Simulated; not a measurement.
# NH on Ti (110), part 2 of 3

This session takes Ti and sets out to compare the adsorption sites of NH.

DFT r2SCAN, scalar-relativistic, plane waves, PAW. The steps go on from the part before.

## (3) NH put at a hollow (nearest Ti) site

File input.yaml:

```yaml
crystal:
  lattice:
    - [2.8161325245, 0.0, 0.0]
    - [-0.9387108415, 2.6550752064, 0.0]
    - [0.0, 0.0, 26.8980877332]
  atoms:
    - { symbol: Ti, position: [0.5, 0.5, 0.3160075945] }
    - { symbol: Ti, position: [0.0, 0.0, 0.4014918341] }
    - { symbol: Ti, position: [0.5, 0.5, 0.4897127592] }
    - { symbol: Ti, position: [0.0, 0.0, 0.5680788874] }
    - { symbol: "N", position: [0.3333333333, 0.6666666667, 0.6327675009] }
    - { symbol: H, position: [0.2713115569, 0.6862973747, 0.6699448649] }
basis:
  ecutwfc: 500
kpoints:
  mp_grid: { grid: [11, 11, 1] }
hamiltonian:
  xc: r2scan
scf:
  occupations: { method: gaussian, width: 0.1 }
output:
  forces: true
  eigenvalues: true
  write_density: true
  write_potential: true
  elf: true
  volumetric_format: npy
relax:
  adjacent_minimum: "off"
  f_tol: 0.03
  max_steps: 70
  constraints: [{ sites: [0, 1] }]
efield:
  axis: 3
  dipole_correction: true
  ramp_width: 0.04
```

On the command line:

```
$ dft run input.yaml --threads 4 --pin off --max-ram 10240MiB --backend cpu --events-out ev --progress --plain --runs-dir out
```

Standard output:

```text
Warning: RAYON_NUM_THREADS=4 ignored (pool sized by the plan → 4); use --threads N
Engine: dft, aarch64-unknown-linux-gnu
Pseudopotentials: kind: paw
Pseudopotential: Ti, paw, valence charge 12, recommended cutoff 500 eV (meta_gga), Ti.paw
Pseudopotential: N, paw, valence charge 5, recommended cutoff 500 eV (meta_gga), N.paw
Pseudopotential: H, paw, valence charge 1, recommended cutoff 500 eV (meta_gga), H.paw
Functional definition: r2SCAN
  parameter k0 = 0.174
  parameter k1 = 0.065
  parameter a1 = 4.9479
  exchange = r2scan_x(k0 = k0, k1 = k1, a1 = a1)
  correlation = r2scan_c
Crystal: 6 atoms, lattice volume = 201.118 Å³
Basis set: ecut = 500 eV, 5047 PW (Γ), exchange–correlation on 96×96×800 points (64 copies of the dense FFT grid, shifted against one another)
Bands: 33, of which v1, the nominal top of the filled ones, is band 27 counted from 1 (26 counted from 0)
Symmetry: 1 space group operations
Space group: P1 (ITA 1), of the structure as read, at distance tolerance 5.9e-5 Å
k-points: 61 of 121 (time reversal used)
Non-local potential: Ti, projectors of the file, l = 0: 3, l = 1: 2, l = 2: 3, l = 3: 1
Non-local potential: N, projectors of the file, l = 0: 2, l = 1: 2, l = 2: 1
Non-local potential: H, projectors of the file, l = 0: 2, l = 1: 1
PAW form: soft (Blöchl's): semilocal exchange-correlation on the pseudo side does not see the compensation charge
PAW frozen core: Ti, regenerated for the run's functional (the file was generated under x = pbe(κ = 0.804, μ = 0.2195149727645171), c = pbe(β = 0.06672455060314922))
PAW frozen core: N, regenerated for the run's functional (the file was generated under x = pbe(κ = 0.804, μ = 0.2195149727645171), c = pbe(β = 0.06672455060314922))
PAW one-centre angular grid: Ti, 590 points (default); XC on 160 Gauss nodes
PAW one-centre angular grid: N, 302 points (default); XC on 160 Gauss nodes
PAW one-centre angular grid: H, 302 points (default); XC on 160 Gauss nodes
Initial density: superposition of atomic densities (neutral atoms: chi_scale 0, normalization atom), corrected by the library's trained network
Initial wavefunctions: pseudopotential atomic-orbital guess
Functional: x = r2scan, c = r2scan; τ floored in thin density (d = 2e-4 eV/Å³)
SCF iter   1: F=—  HF=-10415.918803 eV  |F-HF|=—  |Δ(HF+E_count)|=         —  Δρ=1.56e-2  dr2=8.78e0  dr2_τ=8.30e-2  ethr=1.77e-3  p=-0.008 e·Å  D=-6.93e-3 V/Å  ΔV_dip=0.19 eV  dr2_dipole=3.96e0  V_vac-E_F(+/−)=4.12/3.94 eV  ⟨swp⟩=7.4  Hψ=9588  notcnv=0
efield: sawtooth ramp at fractional position 0.9730 (placed from the atoms, in the widest stretch of the axis that holds none; the zero of the levels goes with the place), width 0.0400; the density the first Hamiltonian is built on has a dipole p = -0.008 e·Å; the dipole correction subtracts the counter field D = -6.93e-3 V/Å, which shifts the + side's vacuum level by +0.19 eV against the − side's; the planar-averaged density in the ramp window peaks in size at 4.2e-5 e/Å³
preconditioner: auto → LDOS  [metal: Δε(μ)=0.007 eV  Ē_g=4.166 eV  σ=0.100 eV  W_gap=0.04  n_scr=18 (ndim 8)  ℏωp=12.3 eV  f_vac=0.544  D(μ)=9.11/eV (n_scr^D=90)  β→1.0]
SCF iter   2: F=—  HF=-10415.933766 eV  |F-HF|=—  |Δ(HF+E_count)|=   1.50e-2  Δρ=8.38e-3  dr2=5.33e-1  dr2_τ=2.30e-2  ethr=1.77e-3  p=0.038 e·Å  D=3.38e-2 V/Å  ΔV_dip=-0.91 eV  dr2_dipole=2.17e-1  V_vac-E_F(+/−)=3.60/4.51 eV  ⟨swp⟩=3.6  Hψ=4395  notcnv=0  defer=25
SCF iter   3: F=—  HF=-10415.929002 eV  |F-HF|=—  |Δ(HF+E_count)|=   4.76e-3  Δρ=3.26e-3  dr2=1.37e-1  dr2_τ=1.59e-3  ethr=9.88e-4  p=0.029 e·Å  D=2.57e-2 V/Å  ΔV_dip=-0.69 eV  dr2_dipole=4.33e-2  V_vac-E_F(+/−)=3.66/4.35 eV  ⟨swp⟩=2.4  Hψ=2775  notcnv=0  defer=25
SCF iter   4: F=—  HF=-10415.925421 eV  |F-HF|=—  |Δ(HF+E_count)|=   3.58e-3  Δρ=8.71e-4  dr2=4.12e-3  dr2_τ=7.03e-5  ethr=2.53e-4  p=0.032 e·Å  D=2.87e-2 V/Å  ΔV_dip=-0.77 eV  dr2_dipole=1.83e-5  V_vac-E_F(+/−)=3.65/4.43 eV  ⟨swp⟩=2.0  Hψ=2329  notcnv=0  defer=25
SCF iter   5: F=—  HF=-10415.925266 eV  |F-HF|=—  |Δ(HF+E_count)|=   1.55e-4  Δρ=4.62e-4  dr2=1.11e-3  dr2_τ=2.50e-5  ethr=7.63e-6  p=0.032 e·Å  D=2.85e-2 V/Å  ΔV_dip=-0.77 eV  dr2_dipole=5.84e-5  V_vac-E_F(+/−)=3.67/4.43 eV  ⟨swp⟩=2.1  Hψ=2709  notcnv=0  defer=25
SCF iter   6: F=—  HF=-10415.925226 eV  |F-HF|=—  |Δ(HF+E_count)|=   4.01e-5  Δρ=9.25e-5  dr2=4.21e-5  dr2_τ=1.19e-6  ethr=2.06e-6  p=0.032 e·Å  D=2.92e-2 V/Å  ΔV_dip=-0.78 eV  dr2_dipole=5.86e-9  V_vac-E_F(+/−)=3.66/4.45 eV  ⟨swp⟩=2.0  Hψ=2411  notcnv=0  defer=25
SCF iter   7: F=-10415.925246 eV  HF=-10415.925253 eV  |F-HF|=6.34e-6  |Δ(HF+E_count)|=   2.68e-5  Δρ=4.43e-5  dr2=1.22e-5  dr2_τ=3.34e-7  ethr=4.17e-8  p=0.033 e·Å  D=2.94e-2 V/Å  ΔV_dip=-0.79 eV  dr2_dipole=1.97e-7  V_vac-E_F(+/−)=3.66/4.45 eV  ⟨swp⟩=18.9  Hψ=20910  notcnv=0
SCF 1 converged in 7 iterations: F = -10415.925246 eV  dr2 = 1.22e-5
relax step   1: F+E_penalty+E_count = -10415.92524629 eV  Δ(F+E_penalty+E_count) = +0.000e0 eV  max|allowed force component| = 4.774e0 eV/Å  Δτ_max = 0.0000 Å  (7 SCF iters, dr2 threshold 2.25e-5 eV, accepted)
[... from here on, the SCF cycles and remarks between the steps are left out ...]
relax step   2: F+E_penalty+E_count = -10417.28127284 eV  Δ(F+E_penalty+E_count) = -1.356e0 eV  max|allowed force component| = 4.548e0 eV/Å  Δτ_max = 0.1904 Å  (8 SCF iters, dr2 threshold 1.00e-4 eV, accepted)
relax step   3: F+E_penalty+E_count = -10418.18887275 eV  Δ(F+E_penalty+E_count) = -9.076e-1 eV  max|allowed force component| = 1.614e0 eV/Å  Δτ_max = 0.1995 Å  (7 SCF iters, dr2 threshold 1.00e-4 eV, accepted)
relax step   4: F+E_penalty+E_count = -10418.51474491 eV  Δ(F+E_penalty+E_count) = -3.259e-1 eV  max|allowed force component| = 8.608e-1 eV/Å  Δτ_max = 0.1943 Å  (7 SCF iters, dr2 threshold 1.00e-4 eV, accepted)
relax step   5: F+E_penalty+E_count = -10418.59786439 eV  Δ(F+E_penalty+E_count) = -8.312e-2 eV  max|allowed force component| = 1.166e0 eV/Å  Δτ_max = 0.1949 Å  (6 SCF iters, dr2 threshold 9.33e-5 eV, accepted)
relax step   6: F+E_penalty+E_count = -10418.66442720 eV  Δ(F+E_penalty+E_count) = -6.656e-2 eV  max|allowed force component| = 3.085e-1 eV/Å  Δτ_max = 0.1928 Å  (6 SCF iters, dr2 threshold 1.00e-4 eV, accepted)
relax step   7: F+E_penalty+E_count = -10418.69361370 eV  Δ(F+E_penalty+E_count) = -2.919e-2 eV  max|allowed force component| = 1.654e-1 eV/Å  Δτ_max = 0.2000 Å  (7 SCF iters, dr2 threshold 6.66e-6 eV, accepted)
relax step   8: F+E_penalty+E_count = -10418.70135060 eV  Δ(F+E_penalty+E_count) = -7.737e-3 eV  max|allowed force component| = 5.998e-2 eV/Å  Δτ_max = 0.1962 Å  (8 SCF iters, dr2 threshold 1.92e-6 eV, accepted)
relax step   9: F+E_penalty+E_count = -10418.70198515 eV  Δ(F+E_penalty+E_count) = -6.346e-4 eV  max|allowed force component| = 3.775e-2 eV/Å  Δτ_max = 0.0567 Å  (8 SCF iters, accepted)
relax step  10: F+E_penalty+E_count = -10418.70227237 eV  Δ(F+E_penalty+E_count) = -2.872e-4 eV  max|allowed force component| = 3.205e-2 eV/Å  Δτ_max = 0.0177 Å  (7 SCF iters, accepted)
relax step  11: F+E_penalty+E_count = -10418.70232796 eV  Δ(F+E_penalty+E_count) = -5.559e-5 eV  max|allowed force component| = 8.260e-3 eV/Å  Δτ_max = 0.0071 Å  (6 SCF iters, accepted)
iter 1 solved again at ethr=7.53e-11 eV; its pass at ethr=3.10e-3 eV (dr2=4.07e-8 eV) is discarded
SCF iter   1: F=—  HF=-10418.702328 eV  |F-HF|=—  |Δ(HF+E_count)|=         —  Δρ=2.47e-6  dr2=3.89e-8  dr2_τ=4.16e-10  ethr=7.53e-11  p=0.098 e·Å  D=8.84e-2 V/Å  ΔV_dip=-2.38 eV  dr2_dipole=1.62e-8  V_vac-E_F(+/−)=1.97/4.35 eV  ⟨swp⟩=1.0  Hψ=9985  notcnv=0
efield: sawtooth ramp at fractional position 0.9730 (kept from the solve that this one continues, or follows in the run), width 0.0400; the density the first Hamiltonian is built on has a dipole p = 0.098 e·Å; the dipole correction subtracts the counter field D = 8.84e-2 V/Å, which shifts the + side's vacuum level by -2.38 eV against the − side's; the planar-averaged density in the ramp window peaks in size at 7.2e-7 e/Å³
preconditioner: auto → LDOS  [metal: Δε(μ)=0.008 eV  Ē_g=4.990 eV  σ=0.100 eV  W_gap=0.04  n_scr=18 (ndim 8)  ℏωp=12.3 eV  f_vac=0.564  D(μ)=8.75/eV (n_scr^D=86)  β→1.0]
SCF iter   2: F=-10418.702328 eV  HF=-10418.702328 eV  |F-HF|=3.85e-9  |Δ(HF+E_count)|=   5.15e-9  Δρ=9.08e-7  dr2=4.64e-9  dr2_τ=1.72e-10  ethr=7.21e-11  p=0.098 e·Å  D=8.84e-2 V/Å  ΔV_dip=-2.38 eV  dr2_dipole=1.28e-9  V_vac-E_F(+/−)=1.97/4.35 eV  ⟨swp⟩=9.6  Hψ=12489  notcnv=0
SCF 12 converged in 2 iterations: F = -10418.702328 eV  dr2 = 4.64e-9
WARN: The output density's exchange-correlation potential varies sharply where the density is thin. Do not read a vacuum level from v_tot or v_xc, or from such a field of the output density. On a cell that repeats whose density bears no net charge and no dipole along the vacuum's axis use v_es (v_loc + v_h of the components); under efield.dipole_correction with no amplitude use v_es + v_field, which holds any external_charges[].barrier, or the levels of the report's work_function block, which leave it out; under a non-zero efield.amplitude the vacuum is tilted and has no level; on a cell that repeats and bears such a dipole with no correction it is tilted too, and efield.dipole_correction with no amplitude gives each side of its ramp a level where efield: is served; in a cell that repeats whose density bears a net charge (total_charge, or a fill off its count) it is curved and has none; of a slab under crystal.periodic whose density bears no net charge use v_es, which has a level on each side, short of where the two are joined; of another it falls or rises all the way out and has none; of a slab beside external_charges read slab_vacuum_level instead, which it has where they leave it neutral. The grid or the basis barely resolves most such structure, and the values can differ between equally converged runs; as a rule a tighter scf.convergence.dr2_threshold does not remove it. Where the density itself ripples (under the LDA too) a higher basis.ecutwfc lessens it. The files hold the spikes' plane waves up to the density's cutoff. Files: v_tot_of_output_density and the like, and their columns of v_z.tsv (output.write_potential); v_xc_of_output_density and the like, and their columns of v_comp_z.tsv (output.write_potential_components). Measured: with its Gaussian average of σ = 0.25 Å subtracted twice, the exchange-correlation potential is over 0.1 eV at 1912 of the grid points where the equally averaged density (valence and model cores) is under 1e-3 e/Å³, and 0.735 eV at the most among them, at an averaged density of 6.8e-9 e/Å³. The input density's (outcome.potential() and, of a run that writes arrays, v_tot and v_xc) is over 0.1 eV, so measured, at 333 points of its own thin density, 0.362 eV at the most. See output.write_potential in the manual, Limitations
SCF converged after 2 iterations
Free energy (F): -10418.702328 eV
Harris-Foulkes:  -10418.702328 eV  (|F-HF|=3.85e-9)
Internal energy: -10418.658585 eV  (E = F + TS)
E sigma→0 (E₀):  -10418.680457 eV
Entropy (-TS):   -0.043743 eV (-7.290 meV/atom)
Fermi energy:    3.140886 eV
Dipole field:    D = 0.088350 V/Å  (p = 0.098197 e·Å, saw-weighted, corrected)
Work function:   Φ+ = 1.9745 eV   Φ− = 4.3509 eV
Levels:          The Fermi level and band energies are counted from a zero that moves with the ramp; work functions are not
--- Per-component energies (eV) ---
  E_band       = -1210.475706
  E_kinetic    = 1238.674468
  E_local      = -66529.446337  (includes V_loc(G=0)·N_el)
  E_nonlocal   = 76.195618
  E_hartree    = 32663.879987
  E_xc         = -440.131055
  E_vxc        = -628.868521  (∫ρ·V_xc dr)
  E_paw        = -4356.723806  (= ΣΔE_a)
  E_vpaw       = -741.184414  (= ΣTr[D̂ρ^β])
  E_aug_tail   = -0.000082  (compensation charges beyond the density's cutoff)
  E_vtau       = 42.582467  (kinetic-family band-sum trace: ∫τ·v_τ [+ j·A + Jᵃ·Aᵃ] dr)
  E_efield     = 0.004338  (sawtooth field / dipole correction)
  E_vefield    = 3.813679  (∫n·V_field dr)
  E_ewald      = 26929.931678
  E_core_change = -1.043393  (= ΣΔE_core)
  E_smearing   = -0.043743  (= −TS)
  E_closure    = 0.000000  (closes the sum)
  Σ components = -10418.702328   (vs F -10418.702328, Δ=0.00e0)
--- Forces (eV/Å), atoms counted from 1 ---
  atom   1  Ti     0.10215557    -0.07222143     0.29106236
  atom   2  Ti    -0.10319872     0.07280991    -0.29175775
  atom   3  Ti     0.00272146    -0.00052383     0.00053438
  atom   4  Ti    -0.00228586    -0.00021035    -0.00028794
  atom   5  N      0.00006741     0.00018272     0.00815597
  atom   6  H      0.00053070    -0.00003247    -0.00768997
  max |Σ_I F_I| component: 1.71e-5 eV/Å
--- Band table (eV; the first three rows and the last of 61) ---
  k-point 0: bands = ["-56.3414", "-55.9879", "-55.7530", "-55.6481", "-31.5780", "-31.3549", "-31.3203", "-31.2517", "-31.0421", "-30.9399", "-30.8223", "-30.7119", "-30.6748", "-30.5826", "-30.5681", "-30.5254", "-14.6278", "-5.5102", "-2.6633", "-1.3342", "-0.9054", "0.0815", "0.5309", "2.2932", "2.9136", "3.1630", "3.2558", "3.7310", "3.8246", "3.8873", "3.9986", "4.3026", "4.7904"]
[... 3 lines left out ...]
--- Relaxed structure (11 steps of the walk, 11 accepted, 0 SCFs on fresh bases) ---
  F+E_penalty+E_count = -10418.70232796 eV   max|allowed force component| = 8.260e-3 eV/Å
  atoms:
    - { symbol: Ti, position: [0.5, 0.49999999999999994, 0.3160075945] }
    - { symbol: Ti, position: [0.0, 0.0, 0.4014918341] }
    - { symbol: Ti, position: [0.5864778063819915, 0.4135413726195717, 0.4850535406214753] }
    - { symbol: Ti, position: [0.011948903104185105, -0.011023061568870316, 0.574052732234109] }
    - { symbol: N, position: [0.40042976735562535, 0.6004216886663082, 0.6104668963907866] }
    - { symbol: H, position: [0.4326318575985991, 0.5675656141015798, 0.6479856795268139] }
```

Run time: 5.1 min. Hardware: 4 threads of Arm Neoverse V1, shared host; peak memory 1.3 GiB.

Step by step:

| step | energy from step 1 (eV/cell) | largest force component (eV/Å) |
| --- | --- | --- |
| 1 | 0.0000 | 4.7743 |
| 2 | -1.3560 | 4.5475 |
| 3 | -2.2636 | 1.6136 |
| 4 | -2.5895 | 0.8608 |
| 5 | -2.6726 | 1.1660 |
| 6 | -2.7392 | 0.3085 |
| 7 | -2.7684 | 0.1654 |
| 8 | -2.7761 | 0.0600 |
| 9 | -2.7767 | 0.0377 |
| 10 | -2.7770 | 0.0321 |
| 11 | -2.7771 | 0.0083 |

Step 1 is the start.

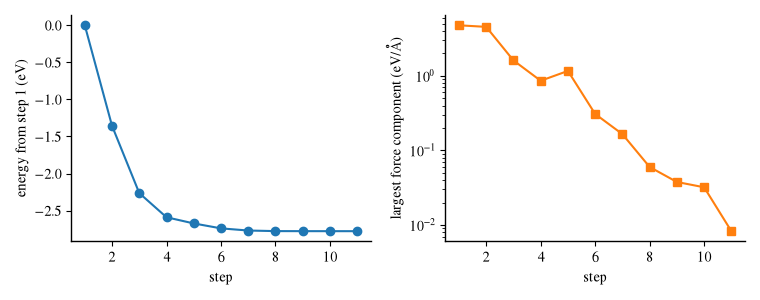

Energy and largest force along the relaxation.

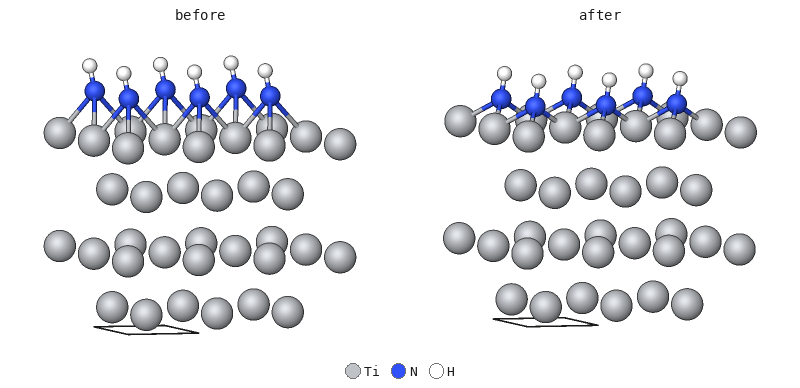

Before and after, at one scale.

From the log: work function 1.97 eV (top face), 4.35 eV (bottom face); dipole along +c 0.098 e·Å per cell.

Axes a, b and c in the maps are those of this run's conventional cell (a, b, c = 4.599, 3.252, 26.898 Å).

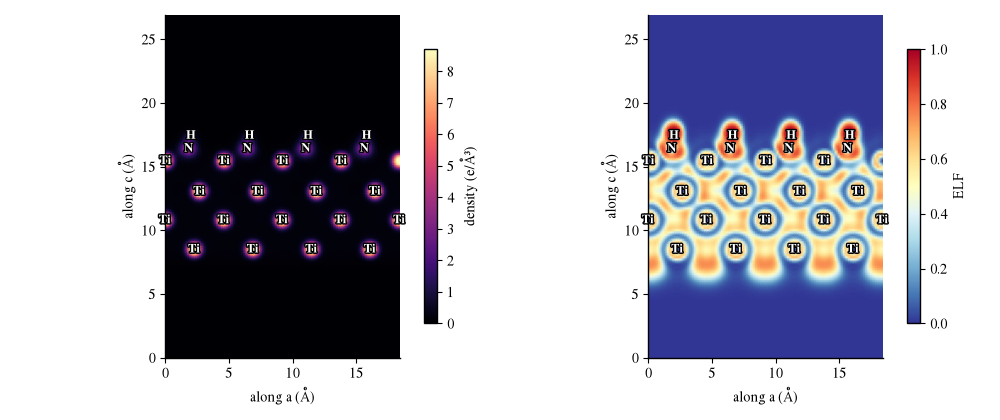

Density (left) and ELF (right) in a lattice plane of the grid's cell (edges 4.60 and 26.90 Å, at 0.000 of the third edge), which holds Ti and N and H. Only atoms in the plane are labelled; the density scale stops at 8.70 e/Å³. Both are smooth fields of the valence electrons: close to the nuclei they are not physical.

The highest ELF values outside the cores: 0.99 at H; 0.86 beside N, off the lines to its neighbours, 0.7 Å from N; 0.75 outside the outer layer, 2.0 Å from Ti.

[end of part 2 of 3]
